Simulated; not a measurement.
# SrCd(100) (Pm-3m bulk, 5 atomic planes (those closer than 0.6 Å count as one), 8 Å, Cd-terminated, slab composition Cd3Sr2): simulated STM

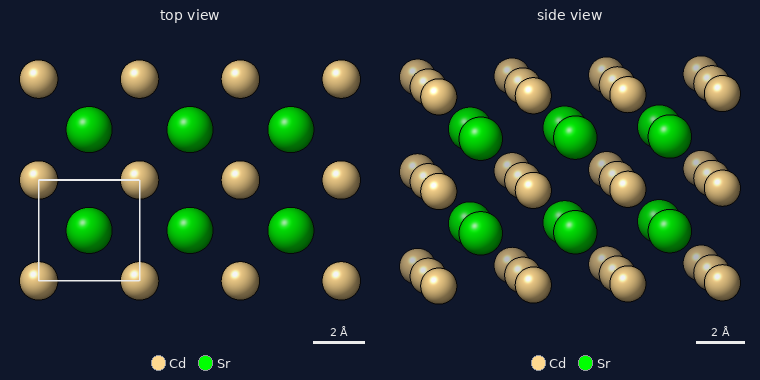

The relaxed structure from above and from the side.

Level of theory: DFT PBE, scalar-relativistic, plane waves, PAW. Cutoff 420 eV, 15 × 15 k-points, Gaussian smearing 0.1 eV, dipole correction. The slab is a cut without reconstruction beyond its cell, at the source's lattice constants, with its lower half held fixed and the rest relaxed. No spin polarisation. The run warns that the functional's potential is rough in the thin density of the vacuum, where the tip is; weak contrasts and barriers may feel it.

Model: Tersoff–Hamann, s-wave tip, no tip–sample forces. Bias windows are sharp sums over the levels of the k mesh.

```
CELL_PARAMETERS angstrom
4.00300 0.00000 0.00000
0.00000 4.00300 0.00000
0.00000 0.00000 28.00600
ATOMIC_POSITIONS crystal
Cd 0.00000 0.00000 0.35707
Sr 0.50000 0.50000 0.42853
Cd 0.00000 0.00000 0.50000
Sr 0.50000 0.50000 0.57147
Cd 0.00000 0.00000 0.64293
```

The last single point, restarted from the relaxation's density, took 2.3 min on 1 thread of Arm Neoverse V2, on a shared host, peak memory 0.88 GiB.

Part 1: One image

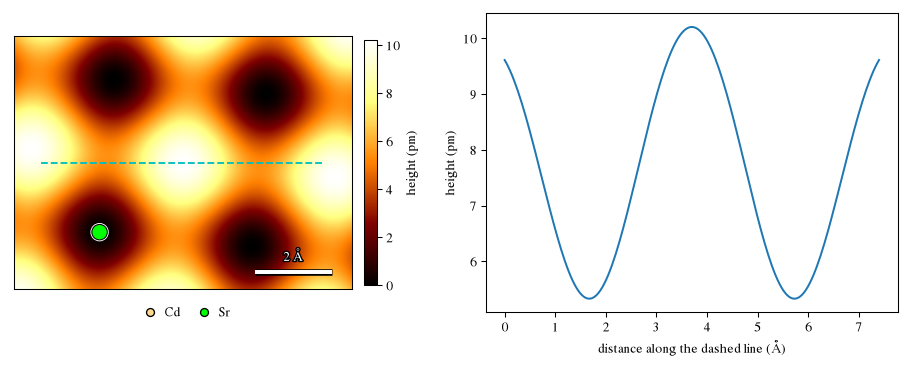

Constant-current image at a set point of 9.5 × 10⁻⁶ e/Å³ of this surface, sample bias −1.00 V. The atoms seen from above are drawn over one corner (deeper ones smaller). The right panel is the profile along the dashed line.

Assign the bright and dark features to the surface structure.

Answer. The brightest spots lie over the top Cd atoms; the darkest points are over the sites above the Sr atoms 2.0 Å below the top plane. The corrugation is 10 pm at a mean tip height of 4.5 Å.

Part 2: Approach curves

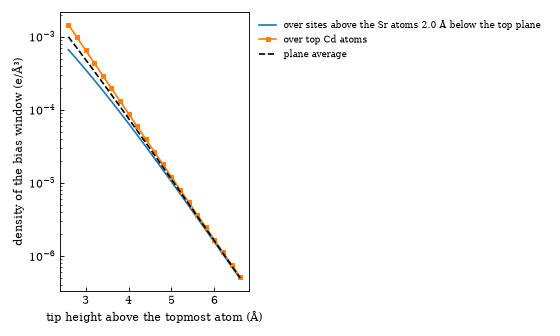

Approach curves over this surface at a sample bias of +0.50 V.

Estimate the decay constant and the apparent barrier, and compare with the vacuum level, which the run puts 3.55 eV above zero bias.

Answer. Near 4 Å the plane average falls as exp(−1.89 z/Å), a factor of 6.6 per ångström, which gives an apparent barrier of 3.4 eV (0.952 eV Å² times the slope squared). The upper edge of the window lies 3.05 eV under the vacuum level. The apparent barrier is above 3.05 eV. At 4 Å the 0.25 eV of states nearest the upper edge carry 56 % of the density.

Part 3: States by depth

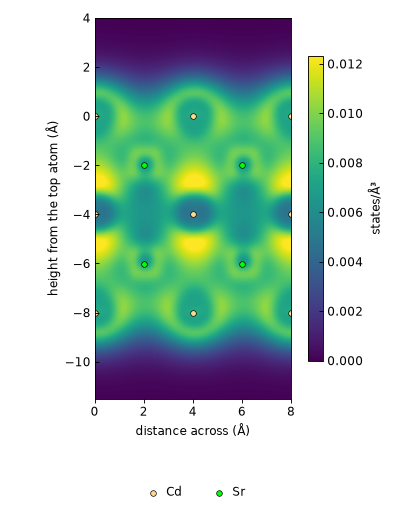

Density of all states between 0.00 and +0.25 eV (zero: the Fermi level) of this surface: side view, averaged along the second cell vector.

The picture shows the smooth PAW orbitals' density alone; the shares below count all of it.

Where in the slab do these states sit?

Answer. The window holds 1.5 states per cell. Shares by plane (space cut midway between planes), top to bottom: Cd 23 %, Sr 20 %, Cd 15 %, Sr 20 %, Cd 23 %; the outer planes' shares include the vacuum, and density in a gap between layers is shared out between the planes on either side.
